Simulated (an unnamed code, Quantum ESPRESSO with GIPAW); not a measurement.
# Si3N4: NMR parameters from first principles

Aim: the magnetic shielding tensor of every site in Si3N4 and the field gradients at its nuclei.

Calculated with Quantum ESPRESSO with GIPAW 8.0dev (patched build); DFT, PBEsol, plane-wave PAW (pslibrary 1.0.0 recipes), scalar-relativistic, GIPAW; a patched development version of the program.

### Step 1. Set-up

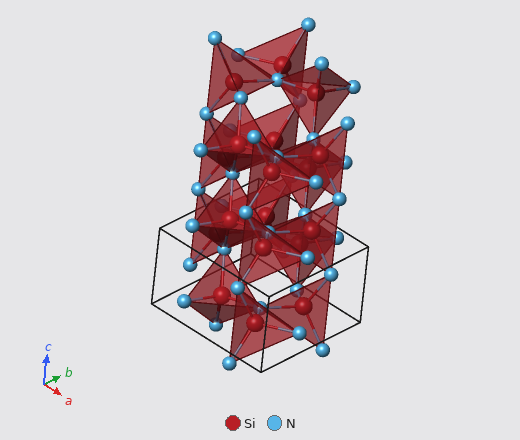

The starting structure, seen slightly off an axis (silicon red, nitrogen blue). 1×1×3 cells are drawn. Some periodic images of atoms are drawn too.

pw.x keeps only 6 of the group's operations on these coordinates and this grid; site symmetries below are those of the group.

The cell is an entry of the Crystallography Open Database; it need not be the form that is stable at ambient conditions.

This structure had its atoms relaxed beforehand (DFT, PBEsol, plane-wave PAW (pslibrary 1.0.0 recipes), Quantum ESPRESSO with GIPAW), starting from the database entry, since shieldings follow bond lengths closely.

### Step 2. Ground state

GIPAW is a response on top of the ground state, so the wavefunctions come first. Their errors pass straight into the induced current, hence the tight threshold. No empty states are asked for: the response is solved without them. The mesh has a spacing of 0.24 Å⁻¹ at most. The PAW files were made with ld1.x from the pslibrary 1.0.0 recipes, with GIPAW reconstruction switched on.

Input file scf.in:

```
&control
  calculation = 'scf'
  prefix = 'x'
  outdir = './tmp/'
  pseudo_dir = './'
/
&system
  ibrav = 0
  nat = 14
  ntyp = 2
  ecutwfc = 55
  ecutrho = 340
  nbnd = 32
/
&electrons
  conv_thr = 1.0d-10
  mixing_beta = 0.7
  electron_maxstep = 100
/
ATOMIC_SPECIES
  Si 28.085 Si.pbesol-n-kjpaw_psl.1.0.0-gipaw.UPF
  N 14.007 N.pbesol-n-kjpaw_psl.1.0.0-gipaw.UPF
CELL_PARAMETERS angstrom
  7.59500000 0.00000000 0.00000000
  -3.79750000 6.57746294 0.00000000
  0.00000000 0.00000000 2.90230000
ATOMIC_POSITIONS crystal
  Si 0.17320479 0.40636911 0.82560555
  Si 0.40636911 0.23316432 0.32560555
  Si 0.23316432 0.82679521 0.82560555
  Si 0.82679521 0.59363089 0.32560555
  Si 0.59363089 0.76683568 0.82560555
  Si 0.76683568 0.17320479 0.32560555
  N 0.66666667 0.33333333 0.32573890
  N 0.33333333 0.66666667 -0.17426110
  N 0.32981725 0.30086225 0.82561482
  N 0.30086225 0.97104500 0.32561482
  N 0.97104500 0.67018275 0.82561482
  N 0.67018275 0.69913775 0.32561482
  N 0.69913775 0.02895500 0.82561482
  N 0.02895500 0.32981725 0.32561482
K_POINTS automatic
  4 4 10 1 1 1
```

Launch:

```
mpirun -np 8 pw.x -nk 8 -in scf.in > scf.out
```

Log:

```text
[...]
as large as its charge; the limit is 4.5
     Functions over the limit replaced by smooth ones with the moment of the charge, as mend_augmentation asks: 2
     This moves results (see INPUT_PW). Waves and levels in the save fit builds from 8.0dev_s219 on
     using ibrav=0 with symmetry is DISCOURAGED, use correct ibrav instead

     bravais-lattice index     =            0
     lattice parameter (alat)  =      14.3525  a.u.
     unit-cell volume          =     978.4195 (a.u.)^3
     number of atoms/cell      =           14
     number of atomic types    =            2
     number of electrons       =        64.00
     number of Kohn-Sham states=           32
     kinetic-energy cutoff     =      55.0000  Ry
     charge density cutoff     =     340.0000  Ry
     scf convergence threshold =      1.0E-10
     mixing beta               =       0.7000
     number of iterations used =            8  plain     mixing
     Exchange-correlation= SLA-PW-PSX-PSC
                           (   1   4  10   8   0   0   0)
[...]
Si                4.00    28.08500     Si( 1.00)
     N                 5.00    14.00700     N ( 1.00)

      6 Sym. Ops. (no inversion) found ( 3 have fractional translation)
[...]
number of k points=    40
[...]
Dense  grid:   103383 G-vectors     FFT dimensions: (  90,  90,  36)

     Smooth grid:    53923 G-vectors     FFT dimensions: (  72,  72,  30)

     Check: negative core charge=   -0.000004

     Initial potential from superposition of free atoms

     starting charge      63.9967, renormalised to      64.0000
     Starting wfcs are   56 randomized atomic wfcs

     Self-consistent Calculation

     iteration #  1     ecut=    55.00 Ry     beta= 0.70
     Davidson diagonalization with overlap
     ethr =  1.00E-02,  avg # of iterations =  2.0

     total energy              =    -495.90513732 Ry
     estimated scf accuracy    <       3.90189690 Ry

     iteration #  2     ecut=    55.00 Ry     beta= 0.70
     Davidson diagonalization with overlap
     ethr =  6.10E-03,  avg # of iterations =  2.1

     total energy              =    -497.21756410 Ry
     estimated scf accuracy    <       1.84787893 Ry

     iteration #  3     ecut=    55.00 Ry     beta= 0.70
     Davidson diagonalization with overlap
     ethr =  2.89E-03,  avg # of iterations =  2.0

     total energy              =    -497.46300879 Ry
     estimated scf accuracy    <       0.03292057 Ry

[...]
total energy              =    -497.48413558 Ry
[...]
iteration # 13     ecut=    55.00 Ry     beta= 0.70
     Davidson diagonalization with overlap
     ethr =  9.50E-12,  avg # of iterations =  3.2

     total energy              =    -497.48413558 Ry
     estimated scf accuracy    <          2.5E-09 Ry

     iteration # 14     ecut=    55.00 Ry     beta= 0.70
     Davidson diagonalization with overlap
     ethr =  3.83E-12,  avg # of iterations =  2.1

     End of self-consistent calculation
     [one-electron energies left out]

!    total energy              =    -497.48413558 Ry
     total all-electron energy =     -4348.289940 Ry
     estimated scf accuracy    <          7.1E-11 Ry

     The total energy is the sum of the following terms:
     one-electron contribution =     -20.39917826 Ry
     hartree contribution      =      52.27957715 Ry
     xc contribution           =     -84.10319360 Ry
     ewald contribution        =    -176.96694038 Ry
     one-center paw contrib.   =    -268.29440050 Ry

     convergence has been achieved in  14 iterations
[...]
JOB DONE.
```

It took 1.7 min on 8 MPI ranks of Arm Neoverse N1, shared host; peak memory 1.6 GiB.

It converged in 14 cycles to an estimated accuracy of 7e-11 Ry, on 40 irreducible k-points.

### Step 3. Shieldings

A uniform field breaks periodicity, so gipaw.x applies it as a wave of small q and takes the limit. It solves for the first-order states, builds the induced current and gets the field at each nucleus by Biot–Savart; the PAW spheres add what the smooth waves miss near the nuclei. pawproj makes the reconstruction use the PAW data sets' own projectors.

Input file nmr.in:

```
&inputgipaw
  job = 'nmr'
  prefix = 'x'
  tmp_dir = './tmp/'
  restart_mode = 'from_scratch'
  verbosity = 'low'
  q_gipaw = 0.01
  spline_ps = .true.
  conv_threshold = 1.0d-11
  use_nmr_macroscopic_shape = .false.
  pawproj(1) = .true.
  pawproj(2) = .true.
/
```

Launch:

```
mpirun -np 8 gipaw.x -in nmr.in > nmr.out
```

Log:

```text
[banner, memory and clock lines left out]
[a note of our patched build left out]

     Parallelizing q-star over 1 images

     IMPORTANT: XC functional enforced from input :
     Exchange-correlation= PBESOL
                           (   1   4  10   8   0   0   0)
     Any further DFT definition will be discarded
     Please, verify this is what you really want

     In N.pbesol-n-kjpaw_psl.1.0.0-gipaw.UPF the largest augmentation function (projectors 1 and 4, L = 1) is 9.4 times
     as large as its charge; the limit is 4.5
     Functions over the limit replaced by smooth ones with the moment of the charge, as in the saved run: 2

     Check: negative core charge=   -0.000004
[...]
WARNING: some symmetry operations do not permute x, y and z, so the susceptibility and the shape term are
     wrong: all shieldings move alike (in wurtzite BN nosym gave 13 and 6 ppm more at 3 and 6 points an axis).
     Run pw.x with nosym, and raise the mesh until the susceptibility stays

     alpha_pv=     36.2586 eV

     spline_ps is .false., expect some extrapolation errors

     q-space interpolation up to    66.00 Rydberg

     GIPAW job: nmr
     NMR macroscopic correction: no
[...]
Computing the magnetic susceptibility     isolve=0    ethr=  0.1000E-10
     Starting from scratch
     k-point #    1 of    40      pool #  1    cpu time:       1.9
[...]
End of magnetic susceptibility calculation

     f-sum rule (1st term):
           -63.1506          0.0008          0.0000
            -0.0008        -63.1506          0.0000
             0.0000          0.0000        -63.1718

     f-sum rule (2nd term):
            -1.0317         -0.0008          0.0000
             0.0008         -1.0317          0.0000
             0.0000          0.0000         -1.0090

     f-sum rule (should be   -64.1802):
           -64.1823          0.0000          0.0000
            -0.0000        -64.1823          0.0000
             0.0000          0.0000        -64.1808

[... susceptibilities left out ...]
     Contributions to the NMR chemical shifts: -------------------------------

     Macroscopic shape contribution in ppm:                    0.00
             0.0000          0.0000          0.0000
             0.0000          0.0000          0.0000
             0.0000          0.0000          0.0000

     Core contribution in ppm:

     Atom  1  Si  pos: ( -0.029980  0.351926  0.315491)  core sigma:         836.91
     Atom  2  Si  pos: (  0.289787  0.201926  0.124425)  core sigma:         836.91
     Atom  3  Si  pos: ( -0.180233  0.716026  0.315491)  core sigma:         836.91
     Atom  4  Si  pos: (  0.529980  0.514099  0.124425)  core sigma:         836.91
     Atom  5  Si  pos: (  0.210213  0.664099  0.315491)  core sigma:         836.91
     Atom  6  Si  pos: (  0.680233  0.150000  0.124425)  core sigma:         836.91
     Atom  7  N   pos: (  0.500000  0.288675  0.124476)  core sigma:         235.22
     Atom  8  N   pos: ( -0.000000  0.577350 -0.066591)  core sigma:         235.22
     Atom  9  N   pos: (  0.179386  0.260554  0.315495)  core sigma:         235.22
     Atom 10  N   pos: ( -0.184660  0.840950  0.124428)  core sigma:         235.22
     Atom 11  N   pos: (  0.635954  0.580395  0.315495)  core sigma:         235.22
     Atom 12  N   pos: (  0.320614  0.605471  0.124428)  core sigma:         235.22
     Atom 13  N   pos: (  0.684660  0.025076  0.315495)  core sigma:         235.22
     Atom 14  N   pos: ( -0.135954  0.285630  0.124428)  core sigma:         235.22

     Bare contribution in ppm:

     Atom  1  Si  pos: ( -0.029980  0.351926  0.315491)  bare sigma:         -31.47
[...]
Atom  2  Si  pos: (  0.289787  0.201926  0.124425)  bare sigma:         -31.47
[...]
Atom  3  Si  pos: ( -0.180233  0.716026  0.315491)  bare sigma:         -31.47
[...]
Atom  4  Si  pos: (  0.529980  0.514099  0.124425)  bare sigma:         -31.47
[...]
Atom  5  Si  pos: (  0.210213  0.664099  0.315491)  bare sigma:         -31.47
[...]
Atom  6  Si  pos: (  0.680233  0.150000  0.124425)  bare sigma:         -31.47
[...]
Atom  7  N   pos: (  0.500000  0.288675  0.124476)  bare sigma:           4.31
[...]
Atom  8  N   pos: ( -0.000000  0.577350 -0.066591)  bare sigma:           4.31
[...]
Atom  9  N   pos: (  0.179386  0.260554  0.315495)  bare sigma:          13.04
[...]
Atom 10  N   pos: ( -0.184660  0.840950  0.124428)  bare sigma:          13.04
[...]
Atom 11  N   pos: (  0.635954  0.580395  0.315495)  bare sigma:          13.04
[...]
Atom 12  N   pos: (  0.320614  0.605471  0.124428)  bare sigma:          13.04
[...]
Atom 13  N   pos: (  0.684660  0.025076  0.315495)  bare sigma:          13.04
[...]
Atom 14  N   pos: ( -0.135954  0.285630  0.124428)  bare sigma:          13.04
[...]
Diamagnetic contribution in ppm:

     Atom  1  Si  pos: ( -0.029980  0.351926  0.315491)  dia sigma:           1.86
[...]
Atom  7  N   pos: (  0.500000  0.288675  0.124476)  para sigma:         -82.43
[...]
Atom  8  N   pos: ( -0.000000  0.577350 -0.066591)  para sigma:         -82.43
[...]
Atom  9  N   pos: (  0.179386  0.260554  0.315495)  para sigma:         -70.92
[...]
Atom 10  N   pos: ( -0.184660  0.840950  0.124428)  para sigma:         -70.92
[...]
Atom 11  N   pos: (  0.635954  0.580395  0.315495)  para sigma:         -70.92
[...]
Atom 12  N   pos: (  0.320614  0.605471  0.124428)  para sigma:         -70.92
[...]
Atom 13  N   pos: (  0.684660  0.025076  0.315495)  para sigma:         -70.92
[...]
Atom 14  N   pos: ( -0.135954  0.285630  0.124428)  para sigma:         -70.92
[...]
Paramagnetic US occ-occ contribution in ppm:

     Atom  1  Si  pos: ( -0.029980  0.351926  0.315491)  para_oo sigma:          -2.85
[...]
Atom  2  Si  pos: (  0.289787  0.201926  0.124425)  para_oo sigma:          -2.85
[...]
Atom  3  Si  pos: ( -0.180233  0.716026  0.315491)  para_oo sigma:          -2.85
[...]
Atom  4  Si  pos: (  0.529980  0.514099  0.124425)  para_oo sigma:          -2.85
[...]
Atom  5  Si  pos: (  0.210213  0.664099  0.315491)  para_oo sigma:          -2.85
[...]
Atom  6  Si  pos: (  0.680233  0.150000  0.124425)  para_oo sigma:          -2.85
[...]
Atom  7  N   pos: (  0.500000  0.288675  0.124476)  para_oo sigma:          -1.16
[...]
Atom  8  N   pos: ( -0.000000  0.577350 -0.066591)  para_oo sigma:          -1.16
[...]
Atom  9  N   pos: (  0.179386  0.260554  0.315495)  para_oo sigma:          -1.12
[...]
Atom 10  N   pos: ( -0.184660  0.840950  0.124428)  para_oo sigma:          -1.12
[...]
Atom 11  N   pos: (  0.635954  0.580395  0.315495)  para_oo sigma:          -1.12
[...]
Atom 12  N   pos: (  0.320614  0.605471  0.124428)  para_oo sigma:          -1.12
[...]
Atom 13  N   pos: (  0.684660  0.025076  0.315495)  para_oo sigma:          -1.12
[...]
Atom 14  N   pos: ( -0.135954  0.285630  0.124428)  para_oo sigma:          -1.12
[...]
Paramagnetic US L_R Q_R contribution in ppm:

     Atom  1  Si  pos: ( -0.029980  0.351926  0.315491)  para_lq sigma:          10.66
[...]
Atom  2  Si  pos: (  0.289787  0.201926  0.124425)  para_lq sigma:          10.66
[...]
Atom  3  Si  pos: ( -0.180233  0.716026  0.315491)  para_lq sigma:          10.66
[...]
Atom  4  Si  pos: (  0.529980  0.514099  0.124425)  para_lq sigma:          10.66
[...]
Atom  5  Si  pos: (  0.210213  0.664099  0.315491)  para_lq sigma:          10.66
[...]
Atom  6  Si  pos: (  0.680233  0.150000  0.124425)  para_lq sigma:          10.66
[...]
Atom  7  N   pos: (  0.500000  0.288675  0.124476)  para_lq sigma:         -50.02
[...]
Atom  8  N   pos: ( -0.000000  0.577350 -0.066591)  para_lq sigma:         -50.02
[...]
Atom  9  N   pos: (  0.179386  0.260554  0.315495)  para_lq sigma:         -50.18
[...]
Atom 10  N   pos: ( -0.184660  0.840950  0.124428)  para_lq sigma:         -50.18
[...]
Atom 11  N   pos: (  0.635954  0.580395  0.315495)  para_lq sigma:         -50.18
[...]
Atom 12  N   pos: (  0.320614  0.605471  0.124428)  para_lq sigma:         -50.18
[...]
Atom 13  N   pos: (  0.684660  0.025076  0.315495)  para_lq sigma:         -50.18
[...]
Atom 14  N   pos: ( -0.135954  0.285630  0.124428)  para_lq sigma:         -50.18
[...]
Total NMR chemical shifts in ppm: ---------------------------------------
     (adopting the Simpson convention for anisotropy and asymmetry)-----------

     Atom  1  Si  pos: ( -0.029980  0.351926  0.315491)  Total sigma:         374.38
           359.2963         -7.1231          0.0195
             6.2007        380.1968          0.0062
             0.0204         -0.0013        383.6383

     Si      1    anisotropy:    -22.64    eta:    0.2274
[...]
Atom  2  Si  pos: (  0.289787  0.201926  0.124425)  Total sigma:         374.38
[... its tensor is left out ...]
     Atom  3  Si  pos: ( -0.180233  0.716026  0.315491)  Total sigma:         374.38
[... its tensor is left out ...]
     Atom  4  Si  pos: (  0.529980  0.514099  0.124425)  Total sigma:         374.38
[... its tensor is left out ...]
     Atom  5  Si  pos: (  0.210213  0.664099  0.315491)  Total sigma:         374.38
[... its tensor is left out ...]
     Atom  6  Si  pos: (  0.680233  0.150000  0.124425)  Total sigma:         374.38
[... its tensor is left out ...]
     Atom  7  N   pos: (  0.500000  0.288675  0.124476)  Total sigma:         113.17
            99.8483          3.6350          0.0000
            -3.6350         99.8483         -0.0000
            -0.0000         -0.0000        139.8192

     N       7    anisotropy:     39.97    eta:    0.0000
[...]
Atom  8  N   pos: ( -0.000000  0.577350 -0.066591)  Total sigma:         113.17
[... its tensor is left out ...]
     Atom  9  N   pos: (  0.179386  0.260554  0.315495)  Total sigma:         133.25
           133.2719          5.1789          0.0003
             5.1179        151.8145         -0.0067
            -0.0004         -0.0063        114.6619

     N       9    anisotropy:     29.85    eta:    0.8682
[...]
Atom 10  N   pos: ( -0.184660  0.840950  0.124428)  Total sigma:         133.25
[... its tensor is left out ...]
     Atom 11  N   pos: (  0.635954  0.580395  0.315495)  Total sigma:         133.25
[... its tensor is left out ...]
     Atom 12  N   pos: (  0.320614  0.605471  0.124428)  Total sigma:         133.25
[... its tensor is left out ...]
     Atom 13  N   pos: (  0.684660  0.025076  0.315495)  Total sigma:         133.25
[... its tensor is left out ...]
     Atom 14  N   pos: ( -0.135954  0.285630  0.124428)  Total sigma:         133.25
[... its tensor is left out ...]
```

Run time: 27 min. Hardware: 8 MPI ranks; peak memory 0.98 GiB; 3.4 h of CPU time.

The f-sum rule is met to 0.0021 of 64.2 (0.003 %). Converged shieldings require that this miss be small, but a small miss does not prove them. gipaw.x warns that with these symmetry operations the susceptibility and the shape term are unreliable; the other terms are not touched. This build smooths some augmentation functions of the files as it reads them, which, it says, moves results; by how much was not measured here.

From the symmetric part of each tensor, with principal values σ11 ≤ σ22 ≤ σ33: σ_iso is their mean, the span is σ33 − σ11 and the skew 3(σ_iso − σ22)/span. (gipaw.x prints an anisotropy in another convention.)

```csv
site,atom no.,atoms in cell,σ_iso (ppm),span (ppm),skew
Si,1,6,374.4,24.4,-0.72
N(1),7,2,113.2,40.0,1.00
N(2),9,6,133.2,38.5,0.10
```

The macroscopic shape term is switched off. For a spherical sample the valence susceptibility of this run would add about 9 ppm to every site, a rough estimate, since the susceptibility converges slowly and lacks part of the PAW terms, above all in hexagonal and trigonal cells. Differences within the crystal don't depend on it, but shieldings of different compounds can't be compared to better than a few ppm without it.

An axis of order three or more runs through N(1), so two principal values coincide and the skew is ±1. In this run the largest span is that of N(1) (site symmetry -6), with principal values 99.8, 99.8 and 139.8 ppm.

(Part 1 of 2 ends here.)

[Banner, clock, file and message-heading lines were taken out of the pw.x and gipaw.x logs.]

[Logs are printed without paths, hosts, clocks, repeated set-up lines and the standing remarks that a program may print on its own settings, such as how far it seeks lower states.]

[Hosts, paths, dates, database ids (printed as entryN), source tags and the programs' standing remarks are cut or masked in the printed files.]

[Where no reference line passes its bar on scatter, no shift is given, so a measured shift of this compound may stand uncompared.]
